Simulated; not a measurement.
# CdCu2SnS4: unfolded bands, part 2 of 2

How much of the parent's band structure survives the superstructure in CdCu2SnS4? Spin–orbit coupling is left out of the bands unless a step names it.

DFT, r2SCAN, plane-wave PAW, default files, scalar-relativistic.

So far: Set-up; Unfolding onto the small cell.

### Step 2. Unfolding onto the small cell (continued)

The intensity has structure finer than the step of the table below, so its rows give means over 2.5 eV, whole bins alone (the curve runs from -24.5 to 1.38 eV). Peaks (eV: height): Cu L-alpha -1.52: 99.9; S K-beta -3.92: 100.0; S K-beta, E along x -4.02: 103; S K-beta, E along y -4.02: 103; S K-beta, E along z -3.72: 95.3.

Shapes are the site's partial DOS without matrix elements, which overweights lines from ligand s bands. The intensity by emission energy less the core level's binding energy, zero at the valence-band maximum; means over each step; values in % of the unpolarised maximum:

| emission energy less the core level's binding energy (eV) | Cu L-alpha | S K-beta | S K-beta, E along x | S K-beta, E along y | S K-beta, E along z | S L2,3 |
| --- | --- | --- | --- | --- | --- | --- |
| -22.5 | 0.0642 | 0.293 | 0.284 | 0.284 | 0.313 | 0.389 |
| -20.0 | 0.0850 | 0.208 | 0.207 | 0.207 | 0.210 | 0.375 |
| -17.5 | 0.126 | 0.293 | 0.290 | 0.290 | 0.299 | 1.21 |
| -15.0 | 0.409 | 0.692 | 0.644 | 0.644 | 0.789 | 35.7 |
| -12.5 | 0.478 | 0.929 | 0.905 | 0.905 | 0.977 | 27.3 |
| -10.0 | 0.506 | 3.89 | 4.03 | 4.03 | 3.60 | 1.62 |
| -7.5 | 1.35 | 12.6 | 11.8 | 11.8 | 14.1 | 2.81 |
| -5.0 | 11.2 | 68.9 | 70.4 | 70.4 | 65.8 | 1.86 |
| -2.5 | 52.0 | 49.0 | 48.8 | 48.8 | 49.2 | 1.62 |
| 0.0 | 33.3 | 19.1 | 20.0 | 20.0 | 17.4 | 1.67 |

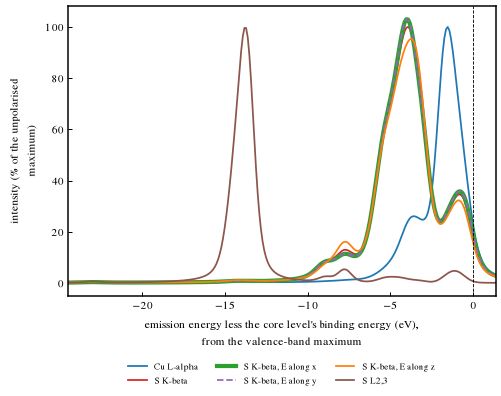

Intensity, plotted against emission energy less the core level's binding energy.

Sums over each group's atoms; left-over states aren't shared out by site. Site centres, by row:

| group | element | shell | occupied states | centre of occupied part (eV) | centre up to the window's top (eV) |
| --- | --- | --- | --- | --- | --- |
| Sn1 | Sn | 5s | 1.279 | -8.826 | -5.263 |
| Sn1 | Sn | 5p | 1.91 | -6.766 | -0.1795 |
| Sn1 | Sn | 4d | 9.993 | -22.93 | -22.92 |
| Cd2 | Cd | 5s | 0.7394 | -6.378 | -0.5637 |
| Cd2 | Cd | 4d | 9.979 | -8.784 | -8.771 |
| Cu3 | Cu | 4s | 1.174 | -7.936 | -0.8372 |
| Cu3 | Cu | 3d | 19.61 | -1.921 | -1.852 |
| S5 | S | 3s | 7.125 | -12.95 | -11.51 |
| S5 | S | 3p | 19.51 | -3.956 | -2.91 |

Recipe: projected DOS times atomic cross section and asymmetry factor (linear light, 54.7° from the polarisation), occupied states only, Fermi edge at 20 K, a Lorentzian width of 0.1 eV growing by 0.03 eV per eV of binding energy, and a resolution of 0.45 eV. Curves are cut 10 eV under the photon energy, above any shell that the free atom's threshold puts out of reach, or at the lower edge of the window: 11.2 eV at 21.2 eV, 24.5 eV at 150 eV, 24.5 eV at 900 eV, 24.5 eV at 1486.7 eV and 24.5 eV at 9251.7 eV. A star in tables and legends marks shells that hold the states left over by the projection (0.9 % of the filled ones), a stand-in for orbitals that the files don't project on. Matrix elements of the solid and inelastic losses aren't modelled, nor non-dipole terms, which matter above 3 keV.

Share of each shell in the spectrum's area (%), by photon energy:

| shell | 21.2 eV | 150 eV | 900 eV | 1486.7 eV | 9251.7 eV |
| --- | --- | --- | --- | --- | --- |
| Sn 5s | 0.0 | 0.2 | 0.5 | 0.9 | 7.4 |
| Sn 5p | 1.9 | 0.1 | 0.5 | 0.8 | 3.4 |
| Sn 4d | 0.0 | 3.1 | 35.4 | 39.4 | 32.7 |
| Cd 5s | 0.0 | 0.1 | 0.2 | 0.3 | 2.5 |
| Cd 4d | 20.2 | 3.3 | 26.1 | 28.0 | 20.9 |
| Cu 4s | 0.0 | 0.1 | 0.2 | 0.4 | 2.1 |
| Cu 3d | 33.0 | 76.5 | 25.0 | 17.1 | 3.7 |
| S 3s | 0.0 | 4.2 | 5.8 | 7.7 | 23.8 |
| S 3p | 44.7 | 12.3 | 6.2 | 5.4 | 3.2 |

States with weight above 0.08 nearest the zero at Γ of the zone, within the window kept, -8.8 to 3.7 eV (levels that the program groups as degenerate share a row):

| E (eV) | weight, total |
| --- | --- |
| -3.86 | 0.65 |
| -3.56 | 0.53 |
| -2.95 | 0.75 |
| -1.83 | 0.49 |
| -1.76 | 0.47 |
| -0.01 | 1.42 |
| 0.00 | 0.73 |
| 0.20 | 0.76 |
| 2.32 | 0.09 |
| 3.28 | 0.18 |

States with weight above 0.08 nearest the zero at X of the zone, within the window kept, -8.8 to 3.7 eV (levels that the program groups as degenerate share a row):

| E (eV) | weight, total |
| --- | --- |
| -2.74 | 0.12 |
| -2.09 | 0.41 |
| -1.76 | 0.49 |
| -1.75 | 0.52 |
| -1.74 | 0.48 |
| -1.17 | 0.50 |
| -1.09 | 0.10 |
| 1.65 | 0.27 |
| 2.27 | 0.86 |
| 2.92 | 0.17 |

States with weight above 0.08 nearest the zero at U of the zone, within the window kept, -8.8 to 3.7 eV (levels that the program groups as degenerate share a row):

| E (eV) | weight, total |
| --- | --- |
| -2.96 | 0.16 |
| -1.87 | 0.45 |
| -1.83 | 0.24 |
| -1.75 | 0.30 |
| -1.60 | 0.18 |
| -1.57 | 0.28 |
| -1.42 | 0.47 |
| -1.14 | 0.43 |
| 1.42 | 0.12 |
| 2.67 | 0.54 |

States with weight above 0.08 nearest the zero at K of the zone, within the window kept, -8.8 to 3.7 eV (levels that the program groups as degenerate share a row):

| E (eV) | weight, total |
| --- | --- |
| -3.27 | 0.12 |
| -3.04 | 0.42 |
| -1.65 | 0.47 |
| -1.64 | 0.49 |
| -1.09 | 0.37 |
| -0.66 | 0.28 |
| -0.17 | 0.28 |
| 1.27 | 0.18 |
| 2.82 | 0.19 |
| 3.23 | 0.67 |

### Step 3. What came out

| Quantity | Value |
| --- | --- |
| least gap of the main run, on its meshes and path | 0.20 eV |
| valence top among the solved points | 0.00 eV, weight 0.73 at (0.00, 0.00, 0.00) of the small cell's zone |
| conduction bottom among the solved points | 0.20 eV, weight 0.76 at (0.00, 0.00, 0.00) of the small cell's zone |
| weight of the stored levels near the edges (6 eV each way at most) held by levels of under half a state | 68 %, in 19.7 levels a point |
| strongest listed peak within 13 eV of the zero, at 1486.7 eV | 8.9 eV binding, mostly Cd 4d |
| strongest listed peak within 13 eV of the zero, at 21.2 eV | 1.6 eV binding, mostly Cu 3d |
| Cd 4d centre of the filled part | -8.78 eV (10.0 states an atom) |

In words: In CdCu2SnS4, 3 % of the unfolded weight of the stored levels near the edges (6 eV each way at most) lies in levels of weight 0.8 or more, which follow one band of the small cell, and 68 % in levels under 0.5; close or degenerate levels can share a band's weight without a visible splitting, and the cell has a gap of 0.20 eV. At 21.2 eV the valence spectrum has its highest listed peaks within 10.8 eV at 1.6 eV (Cu 3d), 3.9 eV (S 3p), 5.3 eV (S 3p) and 8.9 eV (Cd 4d). At 1486.7 eV the valence spectrum has its highest listed peaks within 13 eV at 1.6 eV (Cu 3d) and 8.9 eV (Cd 4d). The shell named is the one with most of the intensity, cross sections included, not always the one with most states there. In the main run, from 1486.7 eV towards hard X-rays the S 3s share grows by 16 points, as its cross section falls more slowly with photon energy than those of the shells it gains on. The structure comes from a computed Materials Project entry, not from a measurement. Semilocal functionals put filled localised shells such as Sn 4d too near the top of the filled states. Spin–orbit coupling is left out, which matters for the heavy atoms here. Semilocal Kohn–Sham gaps are too small. The small cell is a construct: the lattice that results if the sites told apart by the superstructure are taken as alike. No such crystal need exist. Point labels of the unfolded spectra are those of the small cell's ideal zone; band tables of other cells use their own zones, and a strained cell shifts the points a little. In an ordered cell, fractional weights come from the new period, which folds the small cell's bands onto each other and mixes them.

Cost of the run (SCF, states at listed k-points, bands and DOS, r2SCAN, CdCu2SnS4, 8 atoms, k-mesh 8×8×8, cutoff 500 eV, dense mesh 12×12×12): 87 s of wall time on 4 threads of Intel Xeon 6975P-C (Granite Rapids), shared host.

[Hosts, paths, dates, database ids (printed as entryN), source tags and the programs' standing remarks are cut or masked in the printed files.]

[Maps of the electrostatic potential energy from the program leave out the sawtooth potential of an applied field or a dipole correction, so their vacuum need not be flat; work functions include it.]
